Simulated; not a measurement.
# Sensitivity of the G0W0 gap of Cs2SnBr6 (Fm-3m)

Aim: change settings of a G0W0 run on Cs2SnBr6 (Fm-3m) and see what moves.

Calculated with an electronic-structure code; G0W0 on LDA, plane waves, PAW.

## (1) Set-up

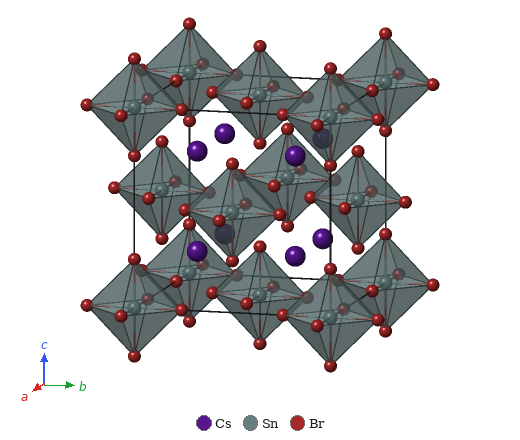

Start, viewed slightly off an axis; caesium purple, tin teal, bromine red. This picture shows the conventional cell, with its axes. Some periodic images of atoms are drawn too.

Geometry: measured lattice cell, ions relaxed with LDA; the structure entry is the Materials Project's. The runs that relaxed it are not among those shown. Spin-orbit coupling is left out unless a step names it. The default PAW set here is soft_2. Its files were made with PBE.

## (2) The base run: 2×2×2 mesh, 946 empty bands, screening to 120 eV

G0W0 replaces the xc potential by the self-energy, built once from these orbitals. Only a window of levels is corrected, while the sums run over the empty bands that the input names.

Contents of input.yaml:

```yaml
crystal:
  lattice:
    - [0.0, 5.41325, 5.41325]
    - [5.41325, 0.0, 5.41325]
    - [5.41325, 5.41325, 0.0]
  atoms:
    - { symbol: Cs, position: [0.75, 0.75, 0.75] }
    - { symbol: Cs, position: [0.25, 0.25, 0.25] }
    - { symbol: Sn, position: [0.0, 0.0, 0.0] }
    - { symbol: Br, position: [0.2414846498, 0.2414846498, 0.7585153502] }
    - { symbol: Br, position: [0.7585153502, 0.7585153502, 0.2414846498] }
    - { symbol: Br, position: [0.7585153502, 0.2414846498, 0.2414846498] }
    - { symbol: Br, position: [0.2414846498, 0.7585153502, 0.2414846498] }
    - { symbol: Br, position: [0.2414846498, 0.7585153502, 0.7585153502] }
    - { symbol: Br, position: [0.7585153502, 0.2414846498, 0.7585153502] }
kpoints:
  mp_grid: { grid: [2, 2, 2] }
hamiltonian:
  xc: lda
scf:
  occupations: { method: fixed }
gw:
  n_empty_bands: 946
  ecut_chi: 120.0
  qp_bands: [v3, c3]
  qp_kpoints: band_edges
  screening: { model: contour_deformation }
```

The run is started by

```sh
$ dft run input.yaml --threads 24 --pin off --max-ram 82944MiB --backend cuda --events-out ev --progress --plain --runs-dir out --devices 1 --max-vram 78GiB
```

Numbers of over 12 decimals in the logs are rounded to 6 here.

Output:

```text
GPUs: using 1 of 1 available (devices: 1).
Engine: dft, aarch64-unknown-linux-gnu
Pseudopotentials: kind: paw
Pseudopotential: Cs, paw, valence charge 9, recommended cutoff 420 eV (normal), Cs.paw
Pseudopotential: Sn, paw, valence charge 14, recommended cutoff 420 eV (normal), Sn.paw
Pseudopotential: Br, paw, valence charge 7, recommended cutoff 420 eV (normal), Br.paw
Functional definition: SPW92
  exchange = slater_x
  correlation = pw_c
device memory: the entry about to start is reckoned to put 4.2 GiB on a device that reports 168.6 GiB free (of which the cap on the GPU budget leaves the run 78.0 GiB)
GPU FFT provider: cuFFT
GPU libraries: cuBLAS 13.8.1, cuFFT 12.4.0, cuSOLVER 12.3.2
GPU matrix products: emulated (plane waves: as basis.precision tells), large ones in fixed point in workspaces of 1.00 GiB
Crystal: 9 atoms, lattice volume = 317.252 Å³
Basis set: ecut = 420 eV, 6183 PW (Γ)
Bands: 46, of which v1, the nominal top of the filled ones, is band 37 counted from 1 (36 counted from 0)
Symmetry: 48 space group operations
Space group: Fm-3m (ITA 225), of the structure as read, at distance tolerance 6.8e-5 Å
k-points: 3 of 8
Non-local potential: Cs, projectors of the file, l = 0: 3, l = 1: 2, l = 2: 2, l = 3: 2
Non-local potential: Sn, projectors of the file, l = 0: 2, l = 1: 2, l = 2: 2, l = 3: 2
Non-local potential: Br, projectors of the file, l = 0: 2, l = 1: 2, l = 2: 2
PAW form: soft (Blöchl's): semilocal exchange-correlation on the pseudo side does not see the compensation charge
PAW frozen core: Cs, regenerated for the run's functional, and the local potential with it (the file was generated under x = pbe(κ = 0.804, μ = 0.219515), c = pbe(β = 0.066725))
PAW frozen core: Sn, regenerated for the run's functional, and the local potential with it (the file was generated under x = pbe(κ = 0.804, μ = 0.219515), c = pbe(β = 0.066725))
PAW frozen core: Br, regenerated for the run's functional, and the local potential with it (the file was generated under x = pbe(κ = 0.804, μ = 0.219515), c = pbe(β = 0.066725))
PAW one-centre angular grid: Cs, 194 points (default); XC on 64 Gauss nodes
PAW one-centre angular grid: Sn, 590 points (default); XC on 64 Gauss nodes
PAW one-centre angular grid: Br, 110 points (default); XC on 64 Gauss nodes
Initial density: superposition of atomic densities (neutral atoms: chi_scale 0, normalization atom), corrected by the library's trained network
Initial wavefunctions: pseudopotential atomic-orbital guess
GPU buffer pool allocated for 157464 grid points (all kernels)
GPU transforms: local potential and band sums: pruned to the plane-wave sphere, on 50×54×54
Functional: x = slater, c = lda
[...]
NSCF: frozen V_eff on 1 k-points
device memory: the entry about to start is reckoned to put 1.3 GiB on a device that reports 169.1 GiB free (of which the cap on the GPU budget leaves the run 78.0 GiB)
NSCF: frozen V_eff on 1 k-points
SCF converged after 7 iterations
Free energy (F): -33063.493923 eV
Harris-Foulkes:  -33063.493923 eV  (|F-HF|=9.95e-9)
Internal energy: -33063.493923 eV  (E = F + TS)
E sigma→0 (E₀):  -33063.493923 eV
Fermi energy:    2.652272 eV
--- Per-component energies (eV) ---
  E_band       = -383.817549
  E_kinetic    = 1277.527249
  E_local      = -3611.619086  (includes V_loc(G=0)·N_el)
  E_nonlocal   = 470.177950
  E_hartree    = 1472.226272
  E_xc         = -2290.360074
  E_vxc        = -979.566772  (∫ρ·V_xc dr)
  E_paw        = -26771.756118  (= ΣΔE_a)
  E_vpaw       = -484.789720  (= ΣTr[D̂ρ^β])
  E_aug_tail   = -0.000005  (compensation charges beyond the density's cutoff)
  E_ewald      = -3611.895190
  E_core_change = 2.205079  (= ΣΔE_core)
  E_smearing   = -0.000000  (= −TS)
  E_closure    = 0.000000  (closes the sum)
  Σ components = -33063.493923   (vs F -33063.493923, Δ=0.00e0)
--- Band table (eV) ---
  k-point 0: bands = [... 33 lower, 2.2430, 2.6523, 2.6523, 2.6523, 3.8490, 7.4149, 7.6811, 7.6811, ... 5 higher]
  k-point 1: bands = [... 33 lower, 2.1984, 2.3585, 2.3982, 2.3982, 4.8070, 7.3404, 8.7285, 8.9406, ... 5 higher]
  k-point 2: bands = [... 33 lower, 1.9810, 1.9863, 1.9863, 2.6283, 5.0860, 8.5197, 8.5197, 8.8362, ... 5 higher]
--- G₀W₀: contour deformation, 7 samples at zero and on the imaginary axis and 2 off it, 8 q-points, 946 empty bands' worth ---
  eigenvalues of the whole cell's RPA ε∞ on this k-mesh (on a slab, of 1 + 4πα/V) = 4.1004, 4.1004, 4.1004; static W/v taken at q = 0 is 0.243880
  bands read: the sum over 983 bands ends inside a degenerate multiplet in 1 slot, whose members it reads at an even weight; the widest, k=1: bands 983 to 984 (counted from 1) at 1/2 each
  gw.qp_kpoints: band_edges: 3 of 3 stored k-points solved, in 1 pass; an edge of the gap read off the rows below is read off those points alone
    ik  band        ε_KS         Σx   Σc(E_QP)       V_xc       Z   E_QP_lin       E_QP  E_QP is
     0    35      2.6523   -20.0840     2.5392   -16.4979  0.7501     1.5335     1.6054  root
     0    36      2.6523   -20.0840     2.5392   -16.4979  0.7501     1.5335     1.6054  root
     0    37      2.6523   -20.0840     2.5392   -16.4979  0.7501     1.5335     1.6054  root
     0    38      3.8490   -11.0594    -3.0339   -14.9013  0.7808     4.6798     4.6570  root
     0    39      7.4149    -4.7558    -3.7228    -9.3183  0.8131     8.2846     8.2546  root
     0    40      7.6811    -7.2108    -3.9419   -12.0672  0.8086     8.6423     8.5955  root
     1    35      2.3585   -19.7155     2.6144   -16.0372  0.7469     1.2150     1.2946  root
     1    36      2.3982   -19.8460     2.4363   -16.4087  0.7476     1.3363     1.3973  root
[...]
2    37      2.6283   -20.0037     2.5296   -16.4289  0.7500     1.5115     1.5831  root
     2    38      5.0860   -12.8599    -3.3192   -17.1032  0.7719     6.0479     6.0101  root
     2    39      8.5197    -8.5580    -4.3002   -13.8409  0.7769     9.5593     9.5023  root
     2    40      8.5197    -8.5580    -4.3002   -13.8409  0.7769     9.5593     9.5023  root
```

The job ended after 3.9 s (1 × NVIDIA GB200 (shared by 2 runs) with 24 threads of Arm Neoverse V2, shared host; peak memory 2 GiB).

The column dr2 measures how far the density is from self-consistency, as an energy; F and HF (Harris–Foulkes) agree once it is small.

Numbers from this step:

| Quantity | Value |
| --- | --- |
| bands summed | 983 |
| RPA ε∞ on this mesh (eigenvalues) | 4.100, 4.100, 4.100 |
| plane waves in the screening matrix | 941 |
| q-points in the mesh | 8 |
| G0W0 gap on the mesh | 3.052 eV |
| k of the valence top | 0, 0, 0 |
| k of the conduction bottom | 0, 0, 0 |
| starting gap on the mesh | 1.197 eV |
| Z at the valence top | 0.7501 |
| Z at the conduction bottom | 0.7808 |
| least direct G0W0 gap on the computed points | 3.052 eV |

The gap on the mesh goes from 1.20 eV to 3.05 eV, a correction of +1.85 eV. Between the two edge states, bare exchange in place of the xc potential would open the gap by 7.43 eV, and correlation takes back 5.57 eV.

## (3) Variant: larger pair-density box

Edit input.yaml of step 2 so:

```diff
@@ -22,4 +22,4 @@
 gw:
-  n_empty_bands: 946
-  ecut_chi: 120.0
+  n_empty_bands: 720
+  ecut_chi: 100
   qp_bands: [v3, c3]
@@ -27 +27,2 @@
   screening: { model: contour_deformation }
+  ecutfock_ratio: 2
```

Output:

```text
GPUs: using 1 of 1 available (devices: 1).
[...]
GPU FFT provider: cuFFT
GPU libraries: cuBLAS 13.8.1, cuFFT 12.4.0, cuSOLVER 12.3.2
[...]
Crystal: 9 atoms, lattice volume = 317.252 Å³
Basis set: ecut = 420 eV, 6183 PW (Γ)
Bands: 46, of which v1, the nominal top of the filled ones, is band 37 counted from 1 (36 counted from 0)
[... 1 set-up line as in the run before ...]
[...]
k-points: 3 of 8
[...]
GPU buffer pool allocated for 157464 grid points (all kernels)
[...]
SCF iter   1: F=—  HF=-33063.498315 eV  |F-HF|=—  |Δ(HF+E_count)|=         —  Δρ=4.40e-3  dr2=3.60e-2  ethr=1.77e-3  ⟨swp⟩=5.0  Hψ=550  notcnv=0  defer=18
[...]
SCF iter   7: F=-33063.493923 eV  HF=-33063.493923 eV  |F-HF|=9.95e-9  |Δ(HF+E_count)|=   1.26e-7  Δρ=2.47e-6  dr2=3.24e-8  ethr=1.35e-10  ⟨swp⟩=17.3  Hψ=882  notcnv=0
SCF 1 converged in 7 iterations: F = -33063.493923 eV  dr2 = 3.24e-8
[...]
NSCF: frozen V_eff on 3 k-points
[...]
G₀W₀ screening: q 1/3
[... further progress lines ...]
[...]
SCF converged after 7 iterations
Free energy (F): -33063.493923 eV
[...]
Internal energy: -33063.493923 eV  (E = F + TS)
E sigma→0 (E₀):  -33063.493923 eV
Fermi energy:    2.652272 eV
[...]
--- Band table (eV) ---
  k-point 0: bands = [... 33 lower, 2.2430, 2.6523, 2.6523, 2.6523, 3.8490, 7.4149, 7.6811, 7.6811, ... 5 higher]
  k-point 1: bands = [... 33 lower, 2.1984, 2.3585, 2.3982, 2.3982, 4.8070, 7.3404, 8.7285, 8.9406, ... 5 higher]
  k-point 2: bands = [... 33 lower, 1.9810, 1.9863, 1.9863, 2.6283, 5.0860, 8.5197, 8.5197, 8.8362, ... 5 higher]
[...]
0    35      2.6523   -20.0840     2.6223   -16.4979  0.7508     1.6370     1.6885  root
     0    36      2.6523   -20.0840     2.6223   -16.4979  0.7508     1.6370     1.6885  root
     0    37      2.6523   -20.0840     2.6223   -16.4979  0.7508     1.6370     1.6885  root
     0    38      3.8490   -11.0594    -2.9621   -14.9013  0.7815     4.7584     4.7289  root
     0    39      7.4149    -4.7558    -3.6978    -9.3183  0.8132     8.3121     8.2796  root
     0    40      7.6811    -7.2108    -3.8943   -12.0672  0.8094     8.6983     8.6431  root
     1    35      2.3585   -19.7155     2.6910   -16.0372  0.7476     1.3133     1.3712  root
     1    36      2.3982   -19.8460     2.5210   -16.4087  0.7484     1.4371     1.4819  root
[...]
2    37      2.6283   -20.0037     2.6122   -16.4289  0.7508     1.6142     1.6657  root
     2    38      5.0860   -12.8599    -3.2326   -17.1032  0.7727     6.1488     6.0967  root
     2    39      8.5197    -8.5580    -4.2423   -13.8409  0.7771     9.6299     9.5601  root
     2    40      8.5197    -8.5580    -4.2423   -13.8409  0.7771     9.6299     9.5601  root
```

The job ended after 3.4 s (1 × NVIDIA GB200 (shared by 2 runs) with 24 threads; peak memory 1.8 GiB).

The G0W0 gap on the mesh is 3.040 eV.

Against the base:

```
              setting   base  variant
          empty bands    946      720
screening cutoff (eV)  120.0      100
       ecutfock ratio      -        2
```

```
                                    quantity  variant   base
                    starting gap on the mesh    1.197  1.197
                        G0W0 gap on the mesh    3.040  3.052
least direct G0W0 gap on the computed points    3.040  3.052
                        Z at the valence top    0.751  0.750
                  Z at the conduction bottom    0.781  0.781
```

## (4) Variant: wavefunction cutoff

Edit input.yaml of step 3 so:

```diff
@@ -27,2 +27,3 @@
   screening: { model: contour_deformation }
-  ecutfock_ratio: 2
+basis:
+  ecutwfc: 600
```

Output:

```text
GPUs: using 1 of 1 available (devices: 1).
[...]
GPU FFT provider: cuFFT
GPU libraries: cuBLAS 13.8.1, cuFFT 12.4.0, cuSOLVER 12.3.2
[...]
Crystal: 9 atoms, lattice volume = 317.252 Å³
Basis set: ecut = 600 eV, 10657 PW (Γ)
Bands: 46, of which v1, the nominal top of the filled ones, is band 37 counted from 1 (36 counted from 0)
[... 1 set-up line as in the run before ...]
[...]
k-points: 3 of 8
[...]
GPU buffer pool allocated for 262144 grid points (all kernels)
[...]
SCF iter   1: F=—  HF=-33063.511165 eV  |F-HF|=—  |Δ(HF+E_count)|=         —  Δρ=4.43e-3  dr2=3.66e-2  ethr=1.77e-3  ⟨swp⟩=5.0  Hψ=533  notcnv=0  defer=18
[...]
SCF iter   7: F=-33063.506549 eV  HF=-33063.506549 eV  |F-HF|=5.49e-9  |Δ(HF+E_count)|=   6.71e-8  Δρ=2.29e-6  dr2=2.29e-8  ethr=1.35e-10  ⟨swp⟩=16.7  Hψ=877  notcnv=0
SCF 1 converged in 7 iterations: F = -33063.506549 eV  dr2 = 2.29e-8
[...]
G₀W₀ screening: q 1/3
[... further progress lines ...]
[...]
SCF converged after 7 iterations
Free energy (F): -33063.506549 eV
[...]
Internal energy: -33063.506549 eV  (E = F + TS)
E sigma→0 (E₀):  -33063.506549 eV
Fermi energy:    2.652081 eV
[...]
--- Band table (eV) ---
  k-point 0: bands = [... 33 lower, 2.2427, 2.6521, 2.6521, 2.6521, 3.8490, 7.4147, 7.6808, 7.6808, ... 5 higher]
  k-point 1: bands = [... 33 lower, 2.1981, 2.3583, 2.3981, 2.3981, 4.8070, 7.3403, 8.7283, 8.9403, ... 5 higher]
  k-point 2: bands = [... 33 lower, 1.9808, 1.9860, 1.9860, 2.6281, 5.0860, 8.5195, 8.5195, 8.8361, ... 5 higher]
[...]
0    35      2.6521   -20.0844     2.6224   -16.4976  0.7508     1.6361     1.6877  root
     0    36      2.6521   -20.0844     2.6224   -16.4976  0.7508     1.6361     1.6877  root
     0    37      2.6521   -20.0844     2.6224   -16.4976  0.7508     1.6361     1.6877  root
     0    38      3.8490   -11.0596    -2.9624   -14.9013  0.7815     4.7577     4.7283  root
     0    39      7.4147    -4.7558    -3.6979    -9.3189  0.8132     8.3122     8.2797  root
     0    40      7.6808    -7.2099    -3.8947   -12.0666  0.8093     8.6978     8.6427  root
     1    35      2.3583   -19.7159     2.6911   -16.0369  0.7476     1.3125     1.3704  root
     1    36      2.3981   -19.8463     2.5211   -16.4082  0.7484     1.4361     1.4811  root
[...]
2    37      2.6281   -20.0041     2.6123   -16.4286  0.7508     1.6134     1.6649  root
     2    38      5.0860   -12.8603    -3.2328   -17.1030  0.7727     6.1479     6.0959  root
     2    39      8.5195    -8.5570    -4.2427   -13.8398  0.7771     9.6292     9.5596  root
     2    40      8.5195    -8.5570    -4.2427   -13.8398  0.7771     9.6292     9.5596  root
```

Run time: 4 s. Hardware: 1 × NVIDIA GB200 (shared by 2 runs) with 24 threads; peak memory 2 GiB.

The G0W0 gap on the mesh is 3.041 eV.

Against the base:

```
              setting   base  variant
          empty bands    946      720
screening cutoff (eV)  120.0      100
         typed cutoff      -      600
```

```csv
quantity,variant,base
starting gap on the mesh,1.197,1.197
G0W0 gap on the mesh,3.041,3.052
least direct G0W0 gap on the computed points,3.041,3.052
Z at the valence top,0.751,0.750
Z at the conduction bottom,0.781,0.781
```

## (5) What came out

* base: 3.05 eV, 3.9 s
* larger pair-density box: 3.04 eV, 3.4 s
* wavefunction cutoff: 3.04 eV, 4 s

What this shows: Larger pair-density box: the gap moves by −0.01 eV. The variant differs from the base in empty bands, screening cutoff and ecutfock ratio together, so the change can't be laid to one of them. Wavefunction cutoff: the gap moves by −0.01 eV (the plane-wave cutoff goes from 420 to 600 eV). The variant differs from the base in empty bands, screening cutoff and typed cutoff together, so the change can't be laid to one of them. All runs here use a coarse mesh and modest cutoffs; they test settings and are not final values. The 2×2×2 mesh is coarse for this cell (its supercell is 15 Å along the shortest edge). The RPA ε∞ on it, from the LDA start, is 4.10; such meshes misread the long-range screening, most where the gap is narrow. The many-body steps are scalar-relativistic: spin-orbit coupling is not in them.

[Paths, hosts, dates, memory and timing lines, banners, echoed tables and standing remarks are left out of the program output.]

[Logs are printed without paths, hosts, clocks, repeated set-up lines and the standing remarks that a program may print on its own settings, such as how far it seeks lower states.]

[Runs of the session that timed out or met a known fault of the program may be left out.]

[Cells called generated may have been cut or substituted from an entry of the Crystallography Open Database or the Materials Project.]

[Hosts, paths, dates, database ids (printed as entryN), source tags and the programs' standing remarks are cut or masked in the printed files.]
